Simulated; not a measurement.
# Bands by layer and vacuum level of the (100) face of fcc Pd (6-atom slab), part 3 of 4

Aim: the bands that angle-resolved photoemission would see on the (100) face of fcc Pd (6-atom slab), and the vacuum level. Spin–orbit coupling is left out of the bands unless a step names it.

What experiments report for this system:
- Relaxation, change of first interlayer spacing d12 relative to bulk spacing, clean surface after hydrogen desorption: 0.6 % (LEED I/V analysis; single crystal held above the hydrogen desorption temperature; 400 K; Measured hot at 400 K after hydrogen desorption; clean and hollow-H models fit almost equally well; no error bar given). “Effect of hydrogen on the atomic structure of Pd(001)”, 2004, arxiv:cond-mat/0411685.
- Core-level shift, Pd 3d5/2 surface component relative to bulk, towards lower binding energy: -0.4 eV (synchrotron XPS, photon energy 500 eV; clean sputtered and annealed Pd(100); from a two-component fit of overlapping peaks; overall resolution about 0.2 eV). “The pseudomorphic to bulk fcc phase transition of thin Ni films on Pd(100)”, 2004, arxiv:cond-mat/0401221.

DFT, PBEsol, plane-wave PAW, scalar-relativistic; PAW set soft_1.

So far, work function, upper face (eV): step 2 (relaxing the atoms) 5.22.

## (3) Layer-resolved bands, DOS and potential (continued)

Regions along c: top from 13.3 to 20.1 Å, middle from 9.4 to 13.3 Å.

States with weight above 0.08 nearest the zero at (½,0) of the zone, within the window kept, -7.0 to 2.4 eV (levels that the program groups as degenerate share a row):

```
E (eV)  weight, total  weight, top  weight, middle
 -3.61           2.00         0.67            0.67
 -2.50           2.00         0.63            0.74
 -1.21           2.00         0.85            0.30
 -1.06           2.00         0.49            1.03
 -0.49           2.00         0.92            0.15
 -0.13           2.00         0.60            0.80
 -0.11           2.00         0.61            0.78
  0.26           2.00         0.01            1.97
  0.26           2.00         0.98            0.03
  0.61           2.00         1.00            0.00
```

States with weight above 0.08 nearest the zero at Γ of the zone, within the window kept, -7.0 to 2.4 eV (levels that the program groups as degenerate share a row):

```
E (eV)  weight, total  weight, top  weight, middle
 -1.20           1.00         0.41            0.17
 -1.02           1.00         0.41            0.19
 -0.91           2.00         0.57            0.85
 -0.68           1.00         0.32            0.35
 -0.36           1.00         0.21            0.59
 -0.19           2.00         0.93            0.15
 -0.06           1.00         0.48            0.04
  0.00           1.00         0.39            0.22
  0.20           2.00         0.61            0.79
  0.25           1.00         0.36            0.27
```

States with weight above 0.08 nearest the zero at (0,½) of the zone, within the window kept, -7.0 to 2.4 eV (levels that the program groups as degenerate share a row):

```
E (eV)  weight, total  weight, top  weight, middle
 -2.44           2.00         0.80            0.39
 -1.84           2.00         0.69            0.62
 -1.48           2.00         0.80            0.40
 -0.93           2.00         0.51            0.98
 -0.36           2.00         0.63            0.73
 -0.33           2.00         0.90            0.21
 -0.04           2.00         0.66            0.69
  1.43           2.00         0.57            0.86
  2.09           2.00         0.78            0.44
  2.28           2.00         0.68            0.64
```

States with weight above 0.08 nearest the zero at (½,½) of the zone, within the window kept, -7.0 to 2.4 eV (levels that the program groups as degenerate share a row):

```
E (eV)  weight, total  weight, top  weight, middle
 -2.44           2.00         0.80            0.39
 -1.84           2.00         0.69            0.62
 -1.48           2.00         0.80            0.40
 -0.93           2.00         0.51            0.98
 -0.36           2.00         0.63            0.73
 -0.33           2.00         0.90            0.21
 -0.04           2.00         0.66            0.69
  1.43           2.00         0.57            0.86
  2.09           2.00         0.78            0.44
  2.28           2.00         0.68            0.64
```

The largest force component on a free atom is 0.004 eV/Å, so the atoms are at rest for these settings too. At the Fermi level the DOS is 13.22 states/eV a cell, and on the broadened curves Pd 4d holds 95 % of the total there.

## (4) Z+1 stand-in on atom 1

System of this step: AgPd23. The cell holds 24 atoms: 1 Ag and 23 Pd. Cell: a = 5.506 Å, b = 7.786 Å, c = 22.733 Å, α = 90.0°, β = 90.0°, γ = 135.0°. It derives from Pd. Regions: L1, 4 atoms (1 Ag and 3 Pd); L2, 4 atoms (4 Pd); L3, 4 atoms (4 Pd); mid, 4 atoms (4 Pd); rest, 8 atoms (8 Pd). Vacuum lies along c.

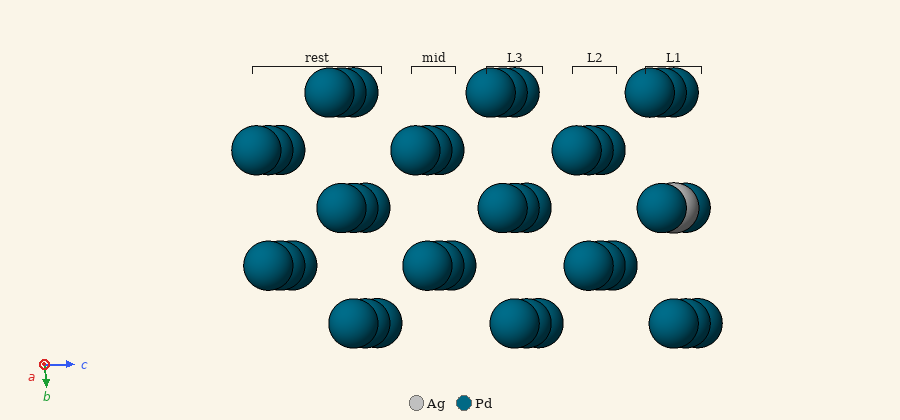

The cell of this step (silver light grey, palladium blue). Some periodic images of atoms are drawn too.

An atom with a screened core hole acts much like the next element, so total energies with that element on different sites give core-level shifts. The cell is repeated 2×2×1 to part the stand-in from its images.

File input.yaml:

```yaml
crystal:
  lattice:
    - [5.5055333984, 0.0, 0.0]
    - [-5.5055333984, 5.5055333984, 0.0]
    - [0.0, 0.0, 22.7325]
  atoms:
    - { symbol: Ag, position: [0.5, 0.5, 0.7103971339] }
    - { symbol: Pd, position: [0.5, 1.0, 0.7103971339] }
    - { symbol: Pd, position: [1.0, 0.5, 0.7103971339] }
    - { symbol: Pd, position: [1.0, 1.0, 0.7103971339] }
    - { symbol: Pd, position: [0.5, 0.25, 0.6270797502] }
    - { symbol: Pd, position: [0.5, 0.75, 0.6270797502] }
    - { symbol: Pd, position: [1.0, 0.25, 0.6270797502] }
    - { symbol: Pd, position: [1.0, 0.75, 0.6270797502] }
    - { symbol: Pd, position: [0.5, 0.5, 0.542813153] }
    - { symbol: Pd, position: [0.5, 1.0, 0.542813153] }
    - { symbol: Pd, position: [1.0, 0.5, 0.542813153] }
    - { symbol: Pd, position: [1.0, 1.0, 0.542813153] }
    - { symbol: Pd, position: [0.5, 0.25, 0.457186847] }
    - { symbol: Pd, position: [0.5, 0.75, 0.457186847] }
    - { symbol: Pd, position: [1.0, 0.25, 0.457186847] }
    - { symbol: Pd, position: [1.0, 0.75, 0.457186847] }
    - { symbol: Pd, position: [0.5, 0.5, 0.3729202498] }
    - { symbol: Pd, position: [0.5, 1.0, 0.3729202498] }
    - { symbol: Pd, position: [1.0, 0.5, 0.3729202498] }
    - { symbol: Pd, position: [1.0, 1.0, 0.3729202498] }
    - { symbol: Pd, position: [0.5, 0.25, 0.2896028661] }
    - { symbol: Pd, position: [0.5, 0.75, 0.2896028661] }
    - { symbol: Pd, position: [1.0, 0.25, 0.2896028661] }
    - { symbol: Pd, position: [1.0, 0.75, 0.2896028661] }
kpoints:
  mp_grid: { grid: [10, 10, 1] }
scf:
  occupations: { method: fermi_dirac, width: 0.05 }
  n_extra_bands: 10
hamiltonian:
  xc: pbesol
  pseudopotentials: { kind: paw, paw: { folder: soft_1 }, xc_functional: pbe }
output:
  forces: true
  write_potential: true
  volumetric_format: []
efield:
  axis: 3
  dipole_correction: true
```

Launch:

```bash
> dft run input.yaml --threads 8 --pin off --max-ram 22528MiB --backend cpu --events-out ev --progress --plain --runs-dir out
```

Numbers of over 12 decimals in the logs are rounded to 6 here.

Output:

```text
[...]
Crystal: 24 atoms, lattice volume = 689.042 Å³
Basis set: ecut = 420 eV, 13375 PW (Γ), exchange–correlation on 80×108×320 points (8 copies of the dense FFT grid, shifted against one another)
Bands: 227, of which v1, the nominal top of the filled ones, is band 217 counted from 1 (216 counted from 0)
Symmetry: 8 space group operations
[...]
k-points: 21 of 100
[...]
SCF iter   1: F=—  HF=-166397.294067 eV  |F-HF|=—  |Δ(HF+E_count)|=         —  Δρ=1.26e-1  dr2=1.75e2  ethr=3.10e-3  p=0.000 e·Å  D=4.50e-7 V/Å  ΔV_dip=-0.00 eV  dr2_dipole=7.07e0  V_vac-E_F(+/−)=2.60/2.60 eV  ⟨swp⟩=5.6  Hψ=16979  notcnv=0
efield: sawtooth ramp at fractional position 0.9500 (placed from the atoms, in the widest stretch of the axis that holds none; the zero of the levels goes with the place), width 0.1000; the density the first Hamiltonian is built on has a dipole p = 0.000 e·Å; the dipole correction subtracts the counter field D = 4.50e-7 V/Å, which shifts the + side's vacuum level by -0.00 eV against the − side's; the planar-averaged density in the ramp window peaks in size at 1.7e-5 e/Å³
[...]
SCF iter   2: F=—  HF=-166415.450686 eV  |F-HF|=—  |Δ(HF+E_count)|=    1.82e1  Δρ=1.62e-1  dr2=1.64e2  ethr=3.10e-3  p=0.004 e·Å  D=1.03e-3 V/Å  ΔV_dip=-0.02 eV  dr2_dipole=2.33e-1  V_vac-E_F(+/−)=4.78/4.80 eV  ⟨swp⟩=4.0  Hψ=13650  notcnv=0
[...]
SCF iter  15: F=-166369.632565 eV  HF=-166369.632565 eV  |F-HF|=9.04e-8  |Δ(HF+E_count)|=   2.04e-8  Δρ=2.52e-6  dr2=9.59e-8  ethr=2.31e-11  p=0.020 e·Å  D=5.30e-3 V/Å  ΔV_dip=-0.12 eV  dr2_dipole=6.67e-9  V_vac-E_F(+/−)=5.10/5.22 eV  ⟨swp⟩=9.1  Hψ=37292  notcnv=0
WARN: efield: at this solve's end the planar-averaged density reaches 1.15e-5 e/Å³ inside the ramp window [0.9060, 0.0940] (bound 1e-5 e/Å³); the window's nearer edge stands 4.45 Å from this solve's nearest atom along the axis. Its work functions, free energy, forces, stress, dipole, levels and responses can be off, and this figure does not tell by how much. A short vacuum, a low `basis.ecutwfc` or `basis.ecutrho_ratio` and negative occupations (`scf.occupations.method`) can put density there. See the manual's quickstart, § The vacuum guard
SCF 1 converged in 15 iterations: F = -166369.632565 eV  dr2 = 9.59e-8
[...]
SCF converged after 15 iterations
Free energy (F): -166369.632565 eV
[...]
Internal energy: -166369.198988 eV  (E = F + TS)
E sigma→0 (E₀):  -166369.415776 eV
Entropy (-TS):   -0.433577 eV (-18.066 meV/atom)
Fermi energy:    7.515891 eV
Dipole field:    D = 0.005242 V/Å  (p = 0.019961 e·Å, saw-weighted, corrected)
Work function:   Φ+ = 5.1037 eV   Φ− = 5.2229 eV
Levels:          The Fermi level and band energies are counted from a zero that moves with the ramp; work functions are not
Vacuum region:   at the solve's end the planar-averaged density reaches 1.15e-5 e/Å³ inside the ramp window [0.9060, 0.0940] (bound 1e-5 e/Å³)
[...]
--- Forces (eV/Å), atoms counted from 1 ---
  atom   1  Ag    -0.00000000     0.00000000     0.76295408
  atom   2  Pd     0.00000000    -0.00000000     0.00364679
  atom   3  Pd     0.00000000     0.00000000    -0.00353585
  atom   4  Pd    -0.00000000     0.00000000    -0.00353585
  atom   5  Pd     0.09438540    -0.09438540    -0.16318173
  atom   6  Pd    -0.09438540     0.09438540    -0.16318173
  atom   7  Pd    -0.09438540    -0.09438540    -0.16318173
  atom   8  Pd     0.09438540     0.09438540    -0.16318173
  atom   9  Pd    -0.00000000     0.00000000    -0.09653182
  atom  10  Pd     0.00000000    -0.00000000    -0.29473300
  atom  11  Pd    -0.00000000     0.00000000    -0.15399418
  atom  12  Pd     0.00000000     0.00000000    -0.15399418
  atom  13  Pd    -0.00904546     0.00904546     0.13882443
  atom  14  Pd     0.00904546    -0.00904546     0.13882443
  atom  15  Pd     0.00904546     0.00904546     0.13882443
  atom  16  Pd    -0.00904546    -0.00904546     0.13882443
  atom  17  Pd     0.00000000     0.00000000     0.01089153
  atom  18  Pd    -0.00000000     0.00000000    -0.01384113
  atom  19  Pd    -0.00000000     0.00000000     0.01132275
  atom  20  Pd     0.00000000     0.00000000     0.01132275
  atom  21  Pd    -0.00167983     0.00167983     0.00436811
  atom  22  Pd     0.00167983    -0.00167983     0.00436811
  atom  23  Pd     0.00167983     0.00167983     0.00436811
  atom  24  Pd    -0.00167983    -0.00167983     0.00436811
  max |Σ_I F_I| component: 1.51e-5 eV/Å
--- Band table (eV; the first three rows and the last of 21) ---
  k-point 0: bands = [... 213 lower, 7.7032, 7.7227, 7.7441, 7.7720, 7.7786, 7.7882, 7.8115, 8.1229, ... 6 higher]
  k-point 1: bands = [... 213 lower, 7.6682, 7.6908, 7.7107, 7.7247, 7.7290, 7.7432, 7.9679, 8.0390, ... 6 higher]
  k-point 2: bands = [... 213 lower, 7.5132, 7.5263, 7.5452, 7.5990, 7.6117, 7.6513, 7.7095, 7.7932, ... 6 higher]
  k-point 20: bands = [... 213 lower, 7.1530, 7.2374, 7.2604, 7.5268, 7.5325, 7.6031, 7.6031, 7.6540, ... 6 higher]
```

Run time: 92 s. Hardware: 8 threads of Arm Neoverse V2, shared host; peak memory 7 GiB.

This step gave:

```
free energy             : -166369.6326 eV
energy at zero smearing : -166369.4158 eV
smearing term TS        : 0.4336 eV
Fermi energy            : 7.516 eV
symmetry operations     : 8
```

## (5) Z+1 stand-in on atom 5

System of this step: AgPd23. The cell holds 24 atoms: 23 Pd and 1 Ag. Its edges and angles: a = 5.506 Å, b = 7.786 Å, c = 22.733 Å, α = 90.0°, β = 90.0°, γ = 135.0°. It derives from Pd. Regions: L1, 4 atoms (4 Pd); L2, 4 atoms (1 Ag and 3 Pd); L3, 4 atoms (4 Pd); mid, 4 atoms (4 Pd); rest, 8 atoms (8 Pd). Vacuum lies along c.

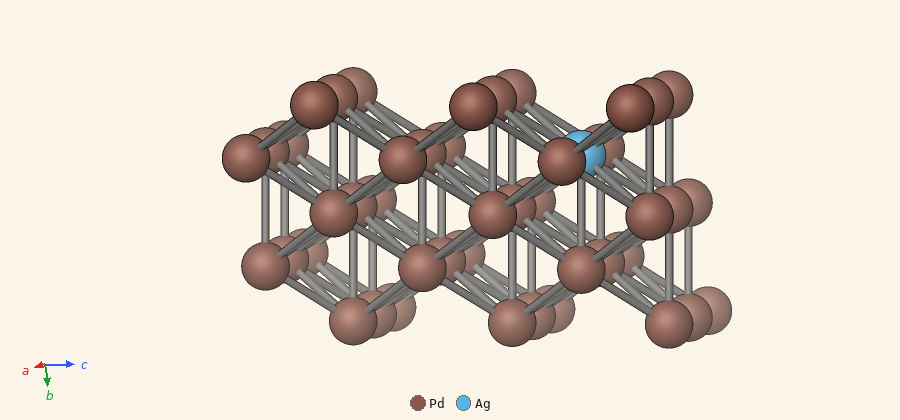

The cell of this step (palladium brown, silver blue). Some periodic images of atoms are drawn too.

The same swap on atom 5.

Changes to input.yaml since step 4:

```diff
@@ -6,3 +6,3 @@
   atoms:
-    - { symbol: Ag, position: [0.5, 0.5, 0.7103971339] }
+    - { symbol: Pd, position: [0.5, 0.5, 0.7103971339] }
     - { symbol: Pd, position: [0.5, 1.0, 0.7103971339] }
@@ -10,3 +10,3 @@
     - { symbol: Pd, position: [1.0, 1.0, 0.7103971339] }
-    - { symbol: Pd, position: [0.5, 0.25, 0.6270797502] }
+    - { symbol: Ag, position: [0.5, 0.25, 0.6270797502] }
     - { symbol: Pd, position: [0.5, 0.75, 0.6270797502] }
```

Output:

```text
[...]
Crystal: 24 atoms, lattice volume = 689.042 Å³
Basis set: ecut = 420 eV, 13375 PW (Γ), exchange–correlation on 80×108×320 points (8 copies of the dense FFT grid, shifted against one another)
Bands: 227, of which v1, the nominal top of the filled ones, is band 217 counted from 1 (216 counted from 0)
Symmetry: 8 space group operations
[...]
k-point 0: bands = [... 213 lower, 7.6603, 7.6603, 7.7043, 7.7455, 7.7474, 7.7626, 8.0817, 8.1376, ... 6 higher]
  k-point 1: bands = [... 213 lower, 7.4830, 7.6575, 7.6730, 7.6738, 7.6984, 7.9488, 7.9974, 8.0491, ... 6 higher]
  k-point 2: bands = [... 213 lower, 7.4939, 7.4942, 7.5012, 7.5263, 7.5771, 7.6721, 7.7306, 7.8169, ... 6 higher]
  k-point 20: bands = [... 213 lower, 7.0378, 7.2141, 7.2188, 7.4962, 7.5240, 7.5240, 7.5574, 7.6119, ... 6 higher]
[key lines of the parts left out:]
SCF converged after 15 iterations
Free energy (F): -166369.338687 eV
Fermi energy:    7.480129 eV
Dipole field:    D = -0.000018 V/Å  (p = -0.000068 e·Å, saw-weighted, corrected)
Work function:   Φ+ = 5.2262 eV   Φ− = 5.2257 eV
```

Run time: 89 s. Hardware: 8 threads; peak memory 7 GiB; 12 min of CPU time.

This step gave:

* free energy: -166369.3387 eV
* energy at zero smearing: -166369.1310 eV
* smearing term TS: 0.4154 eV
* Fermi energy: 7.480 eV

## (6) Z+1 stand-in on atom 9

System of this step: AgPd23. The cell holds 24 atoms: 23 Pd and 1 Ag. Its edges and angles: a = 5.506 Å, b = 7.786 Å, c = 22.733 Å, α = 90.0°, β = 90.0°, γ = 135.0°. It derives from Pd. Regions: L1, 4 atoms (4 Pd); L2, 4 atoms (4 Pd); L3, 4 atoms (1 Ag and 3 Pd); mid, 4 atoms (4 Pd); rest, 8 atoms (8 Pd). Vacuum lies along c.

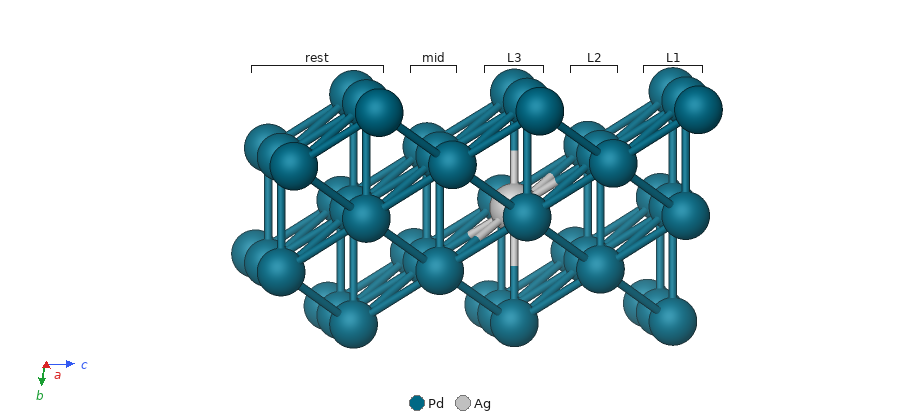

The cell of this step (palladium blue, silver light grey). Some periodic images of atoms are drawn too.

The same swap on atom 9.

Changes to input.yaml since step 5:

```diff
@@ -10,3 +10,3 @@
     - { symbol: Pd, position: [1.0, 1.0, 0.7103971339] }
-    - { symbol: Ag, position: [0.5, 0.25, 0.6270797502] }
+    - { symbol: Pd, position: [0.5, 0.25, 0.6270797502] }
     - { symbol: Pd, position: [0.5, 0.75, 0.6270797502] }
@@ -14,3 +14,3 @@
     - { symbol: Pd, position: [1.0, 0.75, 0.6270797502] }
-    - { symbol: Pd, position: [0.5, 0.5, 0.542813153] }
+    - { symbol: Ag, position: [0.5, 0.5, 0.542813153] }
     - { symbol: Pd, position: [0.5, 1.0, 0.542813153] }
```

Output:

```text
[...]
Crystal: 24 atoms, lattice volume = 689.042 Å³
Basis set: ecut = 420 eV, 13375 PW (Γ), exchange–correlation on 80×108×320 points (8 copies of the dense FFT grid, shifted against one another)
Bands: 227, of which v1, the nominal top of the filled ones, is band 217 counted from 1 (216 counted from 0)
Symmetry: 8 space group operations
[...]
k-point 0: bands = [... 213 lower, 7.6551, 7.6551, 7.7035, 7.7510, 7.7574, 7.7715, 8.0838, 8.1018, ... 6 higher]
  k-point 1: bands = [... 213 lower, 7.4748, 7.6595, 7.6724, 7.6772, 7.7088, 7.9364, 7.9996, 8.0156, ... 6 higher]
  k-point 2: bands = [... 213 lower, 7.4831, 7.4919, 7.5104, 7.5220, 7.5697, 7.6715, 7.7678, 7.8236, ... 6 higher]
  k-point 20: bands = [... 213 lower, 7.2024, 7.2024, 7.2151, 7.4350, 7.4350, 7.5853, 7.5873, 7.6179, ... 6 higher]
[key lines of the parts left out:]
SCF converged after 15 iterations
Free energy (F): -166369.319615 eV
Fermi energy:    7.479101 eV
Dipole field:    D = -0.000559 V/Å  (p = -0.002129 e·Å, saw-weighted, corrected)
Work function:   Φ+ = 5.2363 eV   Φ− = 5.2236 eV
```

It took 92 s on 8 threads; peak memory 7 GiB; 12 min of CPU time.

This step gave:

* free energy: -166369.3196 eV
* energy at zero smearing: -166369.1094 eV
* smearing term TS: 0.4204 eV
* Fermi energy: 7.479 eV

(Part 3 of 4 ends here.)

[Logs are printed without paths, hosts, clocks, repeated set-up lines and the standing remarks that a program may print on its own settings, such as how far it seeks lower states.]

[Hosts, paths, dates, database ids (printed as entryN), source tags and the programs' standing remarks are cut or masked in the printed files.]

[Maps of the electrostatic potential energy from the program leave out the sawtooth potential of an applied field or a dipole correction, so their vacuum need not be flat; work functions include it.]
